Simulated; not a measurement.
# Atomic motion in the optical modes of MnO₂

MnO₂ in the trigonal space group P3̄m1, with a = 2.850 Å and c = 4.360 Å. The arrows show how the atoms move in one of the vibrations at the zone centre; half a period later all arrows turn round. Modes computed with LDA+U by linear response (a plane-wave cutoff of 420 eV and 12 × 12 × 6 k-points), at the computed lattice constants.

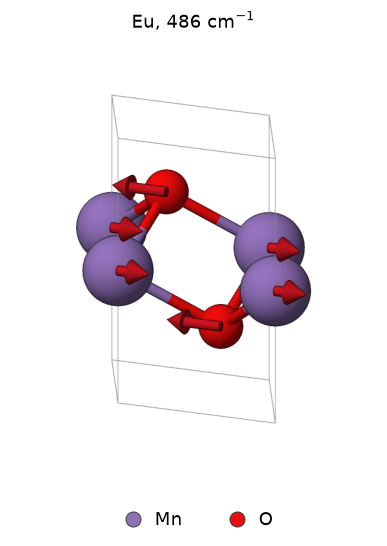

The Eu mode at 486 cm⁻¹ is twofold, so the motion can also point elsewhere; in it O has 63 % of the kinetic energy. It absorbs infrared light. For polar vibrations these are the transverse frequencies; the longitudinal partner, which the crystal's own electric field lifts, lies higher.

The structure is taken as given: this run doesn't tell whether it is the form that the compound takes at room conditions. The run is spin-polarised and ferromagnetic; other magnetic orders weren't compared here.

The run (DFPT phonons, LDA+U, spin-polarised, MnO2, 3 atoms, k-mesh 12×12×6, cutoff 420 eV) took 4 min on 2 threads of Arm Neoverse V2, shared host.
